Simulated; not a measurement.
# Li2O (Fm-3m): heat capacity C_V against temperature, fitted and tested on a withheld row

System: Li2O (Fm-3m), 2 Li and 1 O in the cell. Cell as run: a = 3.271, b = 3.271, c = 3.271 Å, angles 60.0, 60.0, 60.0°, 3 atoms. From the study “Li2O (Fm-3m): from the cell to its phonons”.

Method: DFT PBE, scalar-relativistic, plane waves, PAW. Settings shared by all rows: cutoff 420 eV, 8×8×8 k-mesh, 4×4×4 q-mesh, fixed occupations. The program's warnings: phonon interpolation lacks quadrupole term. Without the field, the optical modes at Γ span 422 to 519 cm⁻¹. With the macroscopic field of the longitudinal modes the top of the zone-centre spectrum lies at 692 cm⁻¹, against 519 cm⁻¹ without it. These are harmonic frequencies at zero temperature: anharmonic shifts, linewidths and thermal expansion are left out.

Harmonic thermodynamic functions per atom, from the density of states. Interpolated from a 4×4×4 q mesh.

The table, with one value held back:

```tsv
temperature (K)	heat capacity C_V (J/mol-atom/K)
0	0.00
50	0.46
100	3.85
200	12.69
300	17.84
400	20.48
500	21.93
600	22.78
700	?
800	23.69
900	23.94
1000	24.13
```

**Question.** Fit the rows given and predict the heat capacity C_V at temperature = 700 K.

**Law.** At high temperature the harmonic heat capacity approaches 3R as C_V = 3R (1 − Θ²/20T²), a straight line in 1/T², with Θ the second-moment Debye temperature. Only rows above 0.85 × 3R are used. In symbols, C_V = c0 + c1 (10⁴/T²), with heat capacity C_V in J/mol-atom/K.

**Fit.** Least squares on 5 rows: the means are 0.0211498 for 10⁴/T² and 23.294 for the value; the sums about the means are Sxx = 6.3161e-4 and Sxy = -0.0463149. So c1 = Sxy/Sxx = -73.3281 and c0 = 23.294 − c1 × 0.0211498 = 24.8449.

```tsv
temperature (K)	10⁴/T²	computed	fit	computed − fit
500	0.04	21.93	21.912	0.018
600	0.027778	22.78	22.808	-0.028
800	0.015625	23.69	23.699	-0.009
900	0.012346	23.94	23.940	0.000
1000	0.01	24.13	24.112	0.018
```

The intercept, 24.84, stands against 3R = 24.94 J/(mol K). From the slope, Θ = √(−20 × 10⁴ c1 / c0) = 768 K. The 1/T⁴ term that the line leaves out flattens the slope, so this Θ is somewhat low.

**Prediction.** At temperature = 700 K, 10⁴/T² = 0.020408, so the law predicts 23.348 J/mol-atom/K. The computed value is 23.32 J/mol-atom/K, 0.028 below the prediction (0.1 % of it). The row lies between fitted rows, so this is an interpolation. The miss is 1.6 times the rms residual of the fit, 0.018.

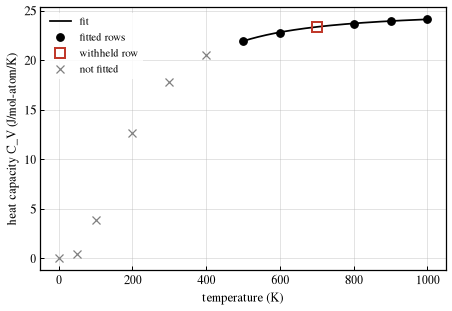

The rows, the fitted law and the withheld row.

The run (DFPT phonons, PBE, Li2O, 3 atoms, k-mesh 8×8×8, cutoff 420 eV, q-mesh 4×4×4) took 22 s on 4 threads of Arm Neoverse V2, shared host.

[Logs are printed without paths, hosts, clocks, repeated set-up lines and the standing remarks that a program may print on its own settings, such as how far it seeks lower states.]

[Hosts, paths, dates, database ids (printed as entryN), source tags and the programs' standing remarks are cut or masked in the printed files.]
